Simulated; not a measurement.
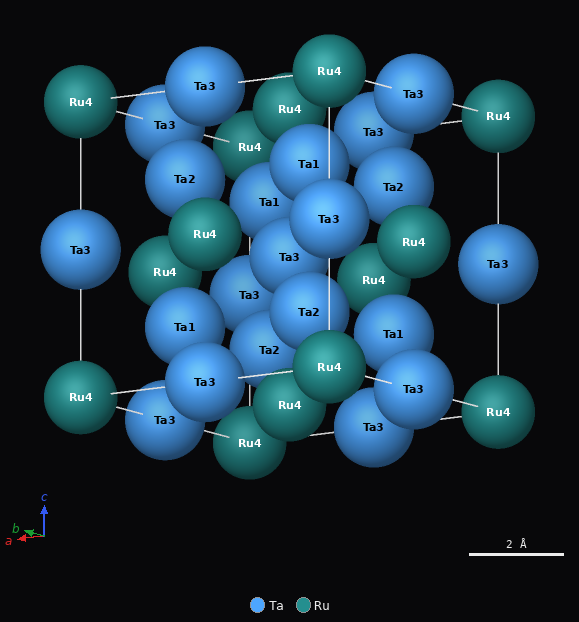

Fig. 1: The structure (spheres-only view of the cell 4 times as large as that of the calculation, set on its symmetry axes, seen at an oblique angle; atoms are numbered from 1 in the order of the input). An atom can appear more than once, as a periodic image.

**Run report: Ta$_{3}$Ru, single-point calculation**

The run: single-point calculation of Ta$_{3}$Ru (4 atoms in the cell). Method and program: DFT PBEsol, scalar-relativistic, plane waves, PAW, no spin polarisation.

The structure derives from a Materials Project entry. Figures and captions count atoms from 1; the log counts them from 0 in places.

Input file
```yaml
crystal:
  lattice:
    - [0.0, 3.21828661, 3.21828661]
    - [3.21828661, 0.0, 3.21828661]
    - [3.21828661, 3.21828661, 0.0]
  atoms:
    - { symbol: Ta, position: [0.25, 0.25, 0.25] }
    - { symbol: Ta, position: [0.75, 0.75, 0.75] }
    - { symbol: Ta, position: [0.5, 0.5, 0.5] }
    - { symbol: Ru, position: [0.0, 0.0, 0.0] }
basis:
  ecutwfc: 420
kpoints:
  mp_grid: { grid: [6, 6, 6] }
hamiltonian:
  xc: pbesol
scf:
  occupations: { method: gaussian, width: 0.1 }
output:
  forces: true
  stress: true
  eigenvalues: true
```

Hardware: 2 threads of Arm Neoverse V2, 24 GiB of memory available, shared host.

Run as:
```bash
dft run input.yaml --threads 2 --pin off --max-ram 5120MiB --backend cpu --events-out ev --progress --plain --runs-dir out
```

Log
```
Engine: dft, aarch64-unknown-linux-gnu
Pseudopotentials: kind: paw
Pseudopotential: Ta, paw, valence charge 13, recommended cutoff 420 eV (normal), Ta.paw
Pseudopotential: Ru, paw, valence charge 16, recommended cutoff 420 eV (normal), Ru.paw
Functional definition: PBEsol
  exchange = pbesol_x
  correlation = pbesol_c
Crystal: 4 atoms, lattice volume = 66.666 Å³
Basis set: ecut = 420 eV, 1291 PW (Γ), exchange–correlation on 64×64×64 points (8 copies of the dense FFT grid, shifted against one another)
Bands: 33, of which v1, the nominal top of the filled ones, is band 28 counted from 1 (27 counted from 0)
Symmetry: 48 space group operations
Space group: Fm-3m (ITA 225), of the structure as read, at distance tolerance 4.1e-5 Å
k-points: 16 of 216
Non-local potential: Ta, projectors of the file, l = 0: 3, l = 1: 2, l = 2: 2, l = 3: 1
Non-local potential: Ru, projectors of the file, l = 0: 3, l = 1: 2, l = 2: 2, l = 3: 1
PAW form: soft (Blöchl's): semilocal exchange-correlation on the pseudo side does not see the compensation charge
PAW frozen core: Ta, regenerated for the run's functional, and the local potential with it (the file was generated under x = pbe(κ = 0.804, μ = 0.2195149727645171), c = pbe(β = 0.06672455060314922))
PAW frozen core: Ru, regenerated for the run's functional, and the local potential with it (the file was generated under x = pbe(κ = 0.804, μ = 0.2195149727645171), c = pbe(β = 0.06672455060314922))
PAW one-centre angular grid: Ta, 590 points (default); XC on 64 Gauss nodes
PAW one-centre angular grid: Ru, 590 points (default); XC on 64 Gauss nodes
Initial density: superposition of atomic densities (neutral atoms: chi_scale 0, normalization atom), corrected by the library's trained network
Initial wavefunctions: pseudopotential atomic-orbital guess
Functional: x = pbesol(κ = 0.804, μ = 0.12345679012345678), c = pbesol(β = 0.046)
SCF iter   1: F=—  HF=-35236.865212 eV  |F-HF|=—  |Δ(HF+E_count)|=         —  Δρ=1.07e-2  dr2=1.27e-1  ethr=1.77e-3  ⟨swp⟩=4.5  Hψ=1823  notcnv=0
preconditioner: auto → Kerker (q_TF=auto, 2.642 Å⁻¹)  [metal: Δε(μ)=0.042 eV  Ē_g=4.471 eV  σ=0.100 eV  W_gap=0.22  n_scr=14 (ndim 8)  ℏωp=21.8 eV  f_vac=0.000  D(μ)=2.35/eV (n_scr^D=14)]
SCF iter   2: F=—  HF=-35236.854659 eV  |F-HF|=—  |Δ(HF+E_count)|=   1.06e-2  Δρ=4.64e-3  dr2=2.48e-2  ethr=2.31e-4  ⟨swp⟩=1.0  Hψ=656  notcnv=0
SCF iter   3: F=—  HF=-35236.851933 eV  |F-HF|=—  |Δ(HF+E_count)|=   2.73e-3  Δρ=6.29e-4  dr2=2.75e-4  ethr=4.51e-5  ⟨swp⟩=2.0  Hψ=630  notcnv=0
SCF iter   4: F=—  HF=-35236.851892 eV  |F-HF|=—  |Δ(HF+E_count)|=   4.14e-5  Δρ=9.15e-5  dr2=3.46e-6  ethr=5.00e-7  ⟨swp⟩=2.0  Hψ=775  notcnv=0
SCF iter   5: F=—  HF=-35236.851896 eV  |F-HF|=—  |Δ(HF+E_count)|=   4.55e-6  Δρ=3.39e-5  dr2=9.52e-7  ethr=6.30e-9  ⟨swp⟩=2.0  Hψ=952  notcnv=0
SCF iter   6: F=-35236.851896 eV  HF=-35236.851896 eV  |F-HF|=3.83e-8  |Δ(HF+E_count)|=   6.53e-8  Δρ=9.67e-6  dr2=6.68e-8  ethr=1.82e-10  ⟨swp⟩=7.1  Hψ=2277  notcnv=0
SCF 1 converged in 6 iterations: F = -35236.851896 eV  dr2 = 6.68e-8
  greatest PAW one-centre occupation: 1.000 electrons in one spin orbital (limit 2), on the Ta atom at site 2 (counted from 0), in its partial waves of l = 0
```

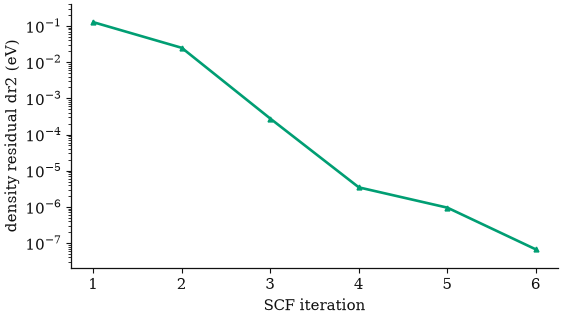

Fig. 2: Convergence of the self-consistent field: density residual dr2 against the SCF iteration. The residual falls at every step.

```
SCF converged after 6 iterations
Free energy (F): -35236.851896 eV
Harris-Foulkes:  -35236.851896 eV  (|F-HF|=3.83e-8)
Internal energy: -35236.840583 eV  (E = F + TS)
E sigma→0 (E₀):  -35236.846239 eV
Entropy (-TS):   -0.011313 eV (-2.828 meV/atom)
Fermi energy:    19.967205 eV
--- Per-component energies (eV) ---
  E_band       = -377.006889
  E_kinetic    = 1612.333943
  E_local      = -3041.104059  (includes V_loc(G=0)·N_el)
  E_nonlocal   = 397.402297
  E_hartree    = 1036.520130
  E_xc         = -840.775768
  E_vxc        = -850.564372  (∫ρ·V_xc dr)
  E_paw        = -28217.227406  (= ΣΔE_a)
  E_vpaw       = -568.118121  (= ΣTr[D̂ρ^β])
  E_aug_tail   = 0.000251  (compensation charges beyond the density's cutoff)
  E_ewald      = -6184.884206
  E_core_change = 0.894235  (= ΣΔE_core)
  E_smearing   = -0.011313  (= −TS)
  E_closure    = -0.000000  (closes the sum)
  Σ components = -35236.851896   (vs F -35236.851896, Δ=0.00e0)
--- Forces (eV/Å), atoms counted from 1 ---
  atom   1  Ta    -0.00000000    -0.00000000     0.00000000
  atom   2  Ta     0.00000000    -0.00000000    -0.00000000
  atom   3  Ta     0.00000000    -0.00000000    -0.00000000
  atom   4  Ru    -0.00000000     0.00000000     0.00000000
  max |Σ_I F_I| component: 1.85e-17 eV/Å
--- Stress (GPa, compression-positive) ---
       -5.048612       0.000000      -0.000000
        0.000000      -5.048612      -0.000000
       -0.000000      -0.000000      -5.048612
  P = ⅓ Tr σ = -5.0486 GPa (-50.486 kbar)
--- Band table (eV; the first three rows and the last of 16) ---
  k-point 0: bands = ["-52.7231", "-47.5030", "-47.4571", "-46.7928", "-22.7332", "-22.7332", "-22.7332", "-14.1435", "-14.1435", "-14.1435", "-14.1066", "-14.1066", "-14.1066", "-13.2400", "-13.2400", "-13.2400", "11.7725", "15.1736", "15.1736", "17.2614", "17.2614", "17.2614", "18.1328", "18.1328", "18.1328", "19.8075", "19.8075", "19.8075", "20.9452", "20.9452", "24.5346", "24.5346", "24.9866"]
  k-point 1: bands = ["-52.7230", "-47.4986", "-47.4593", "-46.7955", "-22.7337", "-22.7337", "-22.7330", "-14.2315", "-14.1947", "-14.1947", "-14.0645", "-14.0645", "-13.9926", "-13.2693", "-13.2293", "-13.2293", "12.2381", "15.4688", "15.4688", "16.7467", "17.1690", "17.1690", "17.9961", "18.1727", "18.1727", "19.5827", "19.5827", "20.0972", "21.0382", "21.0382", "23.2171", "24.1747", "24.1747"]
  k-point 2: bands = ["-52.7227", "-47.4878", "-47.4656", "-46.8010", "-22.7346", "-22.7346", "-22.7324", "-14.2468", "-14.2468", "-14.2318", "-14.0305", "-14.0305", "-13.9794", "-13.2876", "-13.2079", "-13.2079", "13.4756", "16.2434", "16.2434", "16.4071", "16.9772", "17.1189", "17.1189", "18.0624", "18.0624", "18.9236", "18.9236", "19.7049", "21.4028", "21.4028", "21.8215", "23.1025", "23.1025"]
  k-point 15: bands = ["-52.7225", "-47.4768", "-47.4711", "-46.8077", "-22.7374", "-22.7355", "-22.7311", "-14.4392", "-14.3140", "-14.1702", "-14.0705", "-13.8898", "-13.8745", "-13.3347", "-13.2015", "-13.1582", "15.0560", "15.2158", "15.6205", "15.9603", "17.2464", "17.4510", "17.4991", "18.5556", "18.7544", "19.1798", "19.5116", "20.0375", "20.4649", "20.7678", "21.8577", "21.9493", "23.7161"]
```

Results in brief

| quantity | value |
| --- | --- |
| outcome | converged |
| space group (tolerance 0.01 Å) | Fm-3m (225) |
| electrons treated | 55 |
| free energy | −35236.8519 eV |
| Fermi energy | 19.967 eV |
| gap on the k-point mesh | none (metallic) |
| pressure | −5.05 GPa |
| largest force (length of the vector) | under 0.001 eV/Å |
| wall time | 1 s (CPU time 1.9 s) |
| peak memory | 0.34 GiB |

Spin–orbit coupling is left out, which matters for Ta. The cell is under a tension of 5.0 GPa at this level, so it is not at its equilibrium volume.
